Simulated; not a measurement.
Field-gradient calculation of ZnS

ZnS (F-43m, 2 atoms in the cell), computed with DFT, r2SCAN, plane-wave PAW, default files, scalar-relativistic, no spin polarisation.

It belongs to a series of runs on one base structure; here: functional r2SCAN at the relaxed positions.

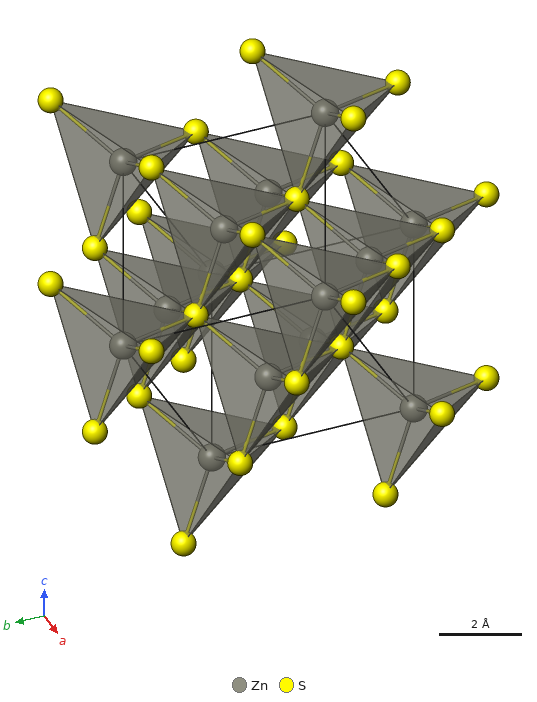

The input geometry (polyhedral view of the cell 4 times as large as that of the calculation, set on its symmetry axes, seen at an oblique angle; polyhedra are completed across the faces of the cell).

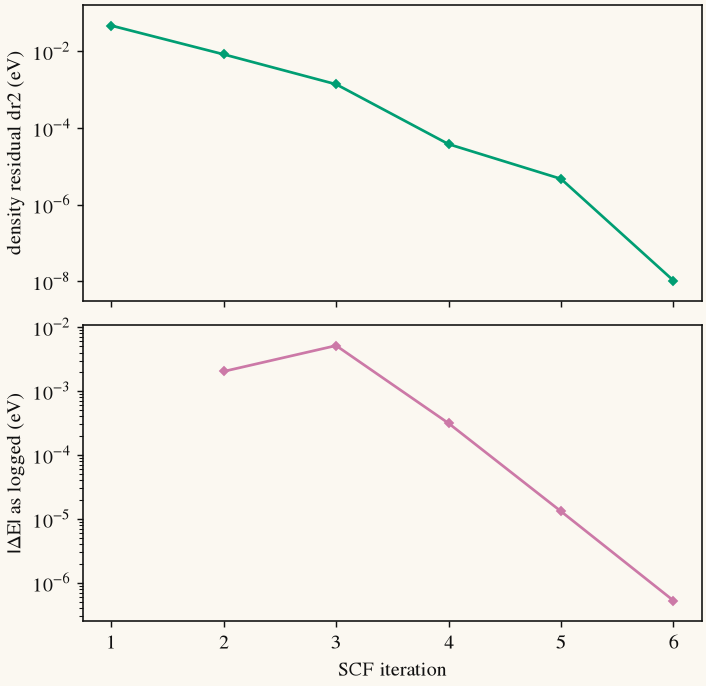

Convergence of the self-consistent field: density residual dr2 and size of the energy change against the SCF iteration. The residual falls at every step.

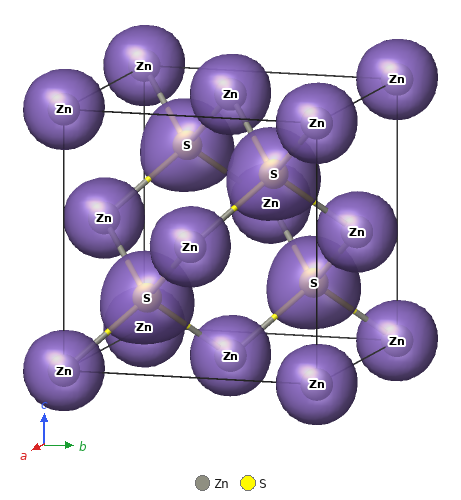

Isosurface of the valence electron density at 0.6 e/Å³ (purple), seen slightly off an axis. Sticks mark near contacts. The outline is the cell set on symmetry axes. At this value the density breaks into separate islands; it holds about 70 % of the electrons treated as valence. It is pinched off along the Zn–S (2.34 Å) contacts. On the grid the lowest density along these lines, outside the cores, is 0.47 e/Å³ (Zn–S, 2.34 Å). In a PAW calculation such maps are meaningful between the atoms, not at the nuclei.

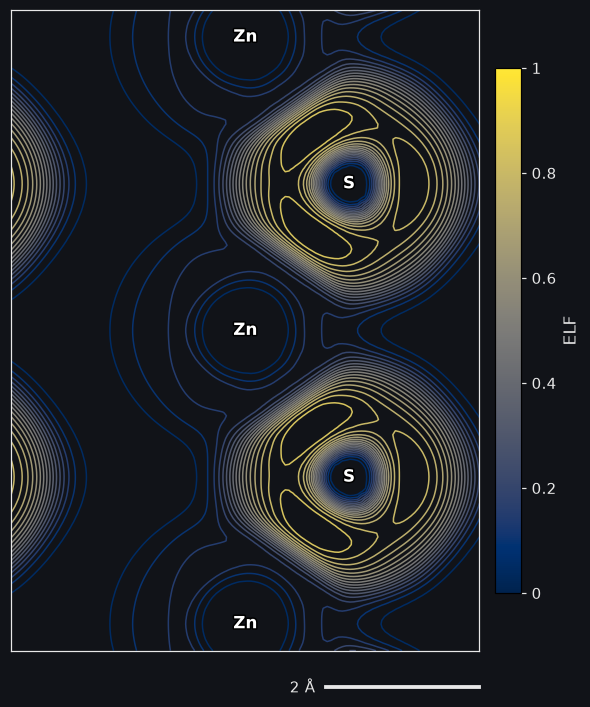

ELF on the (011) plane of the conventional cell. Zn–S (2.34 Å): the ELF is about 0.60 at the midpoint.

The input and output of the run follow.

**The input**
```yaml
crystal:
  lattice:
    - [0.0, 2.70725, 2.70725]
    - [2.70725, 0.0, 2.70725]
    - [2.70725, 2.70725, 0.0]
  atoms:
    - { symbol: Zn, position: [0.0, 0.0, 0.0] }
    - { symbol: S, position: [0.25, 0.25, 0.25] }
kpoints:
  mp_grid: { grid: [14, 14, 14] }
scf:
  occupations: { method: fermi_dirac, width: 0.02 }
hamiltonian:
  xc: r2scan
  pseudopotentials: { kind: paw }
output:
  forces: true
  stress: true
  populations: true
  efg:
    quadrupole_moments_barn: { Zn: 0.122, S: -0.0694 }
    contact_densities: true
  write_density: true
  write_potential: true
  elf: true
  volumetric_format: npy
```

Launched with:
```bash
dft run input.yaml --threads 1 --pin off --max-ram 3072MiB --backend cpu --events-out ev --progress --plain --runs-dir out
```

**Log**
```
Engine: dft, x86_64-unknown-linux-gnu
Pseudopotentials: kind: paw
Pseudopotential: Zn, paw, valence charge 12, recommended cutoff 500 eV (meta_gga), Zn.paw
Pseudopotential: S, paw, valence charge 6, recommended cutoff 500 eV (meta_gga), S.paw
Functional definition: r2SCAN
  parameter k0 = 0.174
  parameter k1 = 0.065
  parameter a1 = 4.9479
  exchange = r2scan_x(k0 = k0, k1 = k1, a1 = a1)
  correlation = r2scan_c
Crystal: 2 atoms, lattice volume = 39.684 Å³
Basis set: ecut = 500 eV, 965 PW (Γ), exchange–correlation on 120×120×120 points (64 copies of the dense FFT grid, shifted against one another)
Bands: 13, of which v1, the nominal top of the filled ones, is band 9 counted from 1 (8 counted from 0)
Symmetry: 24 space group operations
Space group: F-43m (ITA 216), of the structure as read, at distance tolerance 3.4e-5 Å
k-points: 104 of 2744 (time reversal used)
Non-local potential: Zn, projectors of the file, l = 0: 2, l = 1: 2, l = 2: 3, l = 3: 1
Non-local potential: S, projectors of the file, l = 0: 2, l = 1: 2, l = 2: 2
PAW form: soft (Blöchl's): semilocal exchange-correlation on the pseudo side does not see the compensation charge
PAW frozen core: Zn, regenerated for the run's functional (the file was generated under x = pbe(κ = 0.804, μ = 0.2195149727645171), c = pbe(β = 0.06672455060314922))
PAW frozen core: S, regenerated for the run's functional (the file was generated under x = pbe(κ = 0.804, μ = 0.2195149727645171), c = pbe(β = 0.06672455060314922))
PAW one-centre angular grid: Zn, 590 points (default); XC on 261 of its mesh's 2673 points in the sphere
PAW one-centre angular grid: S, 302 points (default); XC on 160 Gauss nodes
Initial density: superposition of atomic densities (neutral atoms: chi_scale 0, normalization atom), corrected by the library's trained network
Initial wavefunctions: pseudopotential atomic-orbital guess
Functional: x = r2scan, c = r2scan; τ floored in thin density (d = 2e-4 eV/Å³)
SCF iter   1: F=—  HF=-4233.451388 eV  |F-HF|=—  |Δ(HF+E_count)|=         —  Δρ=1.54e-2  dr2=4.68e-2  dr2_τ=6.29e-3  ethr=1.77e-3  ⟨swp⟩=6.3  Hψ=8774  notcnv=0
preconditioner: auto → none  [insulator: Δε(μ)=2.620 eV  Ē_g=13.015 eV  σ=0.020 eV  W_gap=1.00  n_scr=14 (ndim 8)  ℏωp=25.0 eV  f_vac=0.027  D(μ)=0.00/eV (n_scr^D=0)  ε∞_Penn≈4.7]
SCF iter   2: F=—  HF=-4233.453422 eV  |F-HF|=—  |Δ(HF+E_count)|=   2.03e-3  Δρ=4.55e-3  dr2=8.32e-3  dr2_τ=3.49e-4  ethr=2.60e-4  ⟨swp⟩=2.6  Hψ=3536  notcnv=0
SCF iter   3: F=—  HF=-4233.448281 eV  |F-HF|=—  |Δ(HF+E_count)|=   5.14e-3  Δρ=2.91e-3  dr2=1.38e-3  dr2_τ=8.44e-6  ethr=4.62e-5  ⟨swp⟩=2.4  Hψ=2654  notcnv=0
SCF iter   4: F=—  HF=-4233.448594 eV  |F-HF|=—  |Δ(HF+E_count)|=   3.13e-4  Δρ=2.44e-4  dr2=3.79e-5  dr2_τ=2.01e-6  ethr=7.68e-6  ⟨swp⟩=2.9  Hψ=3444  notcnv=0
SCF iter   5: F=—  HF=-4233.448580 eV  |F-HF|=—  |Δ(HF+E_count)|=   1.31e-5  Δρ=1.15e-4  dr2=4.71e-6  dr2_τ=5.61e-8  ethr=2.10e-7  ⟨swp⟩=2.0  Hψ=1606  notcnv=0
SCF iter   6: F=-4233.448580 eV  HF=-4233.448580 eV  |F-HF|=9.86e-9  |Δ(HF+E_count)|=   5.26e-7  Δρ=7.30e-6  dr2=1.05e-8  dr2_τ=1.61e-9  ethr=5.56e-10  ⟨swp⟩=6.8  Hψ=9149  notcnv=0
SCF 1 converged in 6 iterations: F = -4233.448580 eV  dr2 = 1.05e-8
  greatest PAW one-centre occupation: 0.983 electrons in one spin orbital (limit 2), on the Zn atom at site 0 (counted from 0), in its partial waves of l = 2
SCF converged after 6 iterations
Free energy (F): -4233.448580 eV
Harris-Foulkes:  -4233.448580 eV  (|F-HF|=9.86e-9)
Internal energy: -4233.448580 eV  (E = F + TS)
E sigma→0 (E₀):  -4233.448580 eV
Fermi energy:    6.767474 eV
--- Per-component energies (eV) ---
  E_band       = -3.558430
  E_kinetic    = 237.177418
  E_local      = -2050.362676  (includes V_loc(G=0)·N_el)
  E_nonlocal   = 646.712886
  E_hartree    = 859.909568
  E_xc         = -215.577658
  E_vxc        = -147.936203  (∫ρ·V_xc dr)
  E_paw        = -2460.066973  (= ΣΔE_a)
  E_vpaw       = -416.291179  (= ΣTr[D̂ρ^β])
  E_aug_tail   = -0.000065  (compensation charges beyond the density's cutoff)
  E_vtau       = 7.323343  (kinetic-family band-sum trace: ∫τ·v_τ [+ j·A + Jᵃ·Aᵃ] dr)
  E_ewald      = -1250.948694
  E_core_change = -0.292385  (= ΣΔE_core)
  E_smearing   = -0.000000  (= −TS)
  E_closure    = -0.000000  (closes the sum)
  Σ components = -4233.448580   (vs F -4233.448580, Δ=0.00e0)
--- Forces (eV/Å), atoms counted from 1 ---
  atom   1  Zn     0.00000000    -0.00000000     0.00000000
  atom   2  S     -0.00000000     0.00000000     0.00000000
  max |Σ_I F_I| component: 2.78e-17 eV/Å
--- Stress (GPa, compression-positive) ---
       -1.076292      -0.000000      -0.000000
        0.000000      -1.076292       0.000000
        0.000000       0.000000      -1.076292
  P = ⅓ Tr σ = -1.0763 GPa (-10.763 kbar)
--- PAW observables at the nuclei: V_zz in 10²¹ V/m², potentials from the cell's mean, atoms counted from 1 ---
  atom   1  Zn V_zz =    +0.000000   η = 0.0000   by run symmetry: forbidden   C_q = +0.0000 MHz
            electrostatic potential = -3942.232004 V   contact ρ = 166447.763074 e/Å³
  atom   2  S  V_zz =    +0.000000   η = 0.0000   by run symmetry: forbidden   C_q = -0.0000 MHz
            electrostatic potential = -1632.462583 V   contact ρ = 19735.106946 e/Å³
--- Band table (eV; the first three rows and the last of 104) ---
  k-point 0: bands = ["-8.2020", "-1.0412", "-1.0412", "-1.0412", "-0.5105", "-0.5105", "5.4327", "5.4327", "5.4327", "8.0710", "12.3094", "12.3094", "12.3094"]
  k-point 1: bands = ["-8.1625", "-1.0407", "-1.0338", "-1.0338", "-0.5111", "-0.5111", "5.0055", "5.3814", "5.3814", "8.4126", "12.2449", "12.4023", "12.4023"]
  k-point 2: bands = ["-8.0488", "-1.0343", "-1.0134", "-1.0134", "-0.5121", "-0.5121", "4.1074", "5.2434", "5.2434", "8.9999", "12.2217", "12.6326", "12.6326"]
  k-point 103: bands = ["-6.9439", "-0.9018", "-0.7411", "-0.5969", "-0.5253", "-0.1238", "0.8260", "2.6767", "2.6908", "11.2553", "11.8007", "14.1376", "14.3038"]
--- Löwdin populations: 2 sites ---
  site symbol       q [e]
     0     Zn     10.6955
     1      S      7.1158
  spilling = 0.010485 (of n_electrons = 18.000000)
```

**File populations.tsv**
```
# site	symbol	l	j	q
# orbitals = lowdin
# n_electrons = 18.000000
# spilling = 0.010485
0	Zn	0_4S	-	0.717678
0	Zn	2_3D	-	9.977790
1	S	0_3S	-	1.850587
1	S	1_3P	-	5.265219
```

**File rho_z.tsv**
```
# z_ang	rho[e/angstrom^3]
# format = dft-planar-average/11
# lattice	0.000000000	2.707250000	2.707250000
# lattice	2.707250000	0.000000000	2.707250000
# lattice	2.707250000	2.707250000	0.000000000
# sites	2
# site	30	0.000000000	0.000000000	0.000000000
# site	16	1.353625000	1.353625000	1.353625000
0.000000	1.414088e0
0.127621	1.335548e0
0.255242	1.095855e0
0.382863	8.356212e-1
0.510484	6.434440e-1
0.638105	5.263381e-1
0.765726	4.557752e-1
0.893347	4.080885e-1
1.020968	3.732044e-1
1.148589	3.474228e-1
1.276210	3.267283e-1
1.403831	3.057613e-1
1.531452	2.803536e-1
1.659073	2.495982e-1
1.786694	2.155091e-1
1.914315	1.816968e-1
2.041936	1.516414e-1
2.169557	1.273255e-1
2.297178	1.094682e-1
2.424799	9.811374e-2
2.552420	9.333514e-2
2.680041	9.625473e-2
2.807662	1.091262e-1
2.935283	1.351944e-1
3.062904	1.806393e-1
3.190525	2.601361e-1
3.318146	4.016539e-1
3.445767	6.354651e-1
3.573388	9.529331e-1
3.701009	1.261191e0
```

**File v_z.tsv**
```
# z_ang	v_es[eV]	v_tot[eV]
# format = dft-planar-average/11
# xc	r2scan
# density_cutoff_ev	2000
# datasets	Zn=:simpson_from_first_knot:soft:shift=0	S=:simpson_from_first_knot:soft:shift=0
# lattice	0.000000000	2.707250000	2.707250000
# lattice	2.707250000	0.000000000	2.707250000
# lattice	2.707250000	2.707250000	0.000000000
# sites	2
# site	30	0.000000000	0.000000000	0.000000000
# site	16	1.353625000	1.353625000	1.353625000
0.000000	-5.937615e-1	-1.317210e1
0.127621	-1.502842e0	-1.443945e1
0.255242	-2.287205e0	-1.542644e1
0.382863	-2.755715e0	-1.593108e1
0.510484	-2.787094e0	-1.580000e1
0.638105	-2.395154e0	-1.521636e1
0.765726	-1.681448e0	-1.428146e1
0.893347	-7.668464e-1	-1.303655e1
1.020968	2.130157e-1	-1.171317e1
1.148589	1.125620e0	-1.038987e1
1.276210	1.951320e0	-9.039904e0
1.403831	2.861626e0	-7.614694e0
1.531452	4.019095e0	-5.938129e0
1.659073	5.373131e0	-4.029071e0
1.786694	6.740224e0	-2.118550e0
1.914315	7.897009e0	-4.302652e-1
2.041936	8.699025e0	8.551545e-1
2.169557	9.143348e0	1.693042e0
2.297178	9.314934e0	2.173081e0
2.424799	9.279852e0	2.348695e0
2.552420	9.071382e0	2.225636e0
2.680041	8.604893e0	1.736899e0
2.807662	7.800839e0	8.643381e-1
2.935283	6.737860e0	-4.398390e-1
3.062904	5.565380e0	-2.233010e0
3.190525	4.389171e0	-4.291680e0
3.318146	3.255313e0	-6.374155e0
3.445767	2.190280e0	-8.378082e0
3.573388	1.216044e0	-1.015198e1
3.701009	3.121930e-1	-1.171502e1
```

**Key numbers**

```json
{"quantity": "outcome", "value": "converged"}
{"quantity": "space group (tolerance 0.01 Å)", "value": "F-43m (216)"}
{"quantity": "electrons treated", "value": "18"}
{"quantity": "free energy", "value": "−4233.4486 eV"}
{"quantity": "Fermi energy", "value": "6.767 eV"}
{"quantity": "gap on the k-point mesh", "value": "2.64 eV"}
{"quantity": "pressure", "value": "−1.08 GPa"}
{"quantity": "field gradient V_zz (10²¹ V/m²)", "value": "zero at all sites"}
{"quantity": "largest force (length of the vector)", "value": "under 0.001 eV/Å"}
{"quantity": "hardware", "value": "1 thread of Intel Xeon (Granite Rapids), 64 GiB of memory available, shared host"}
{"quantity": "wall time", "value": "10 s"}
{"quantity": "peak memory", "value": "0.53 GiB"}
```
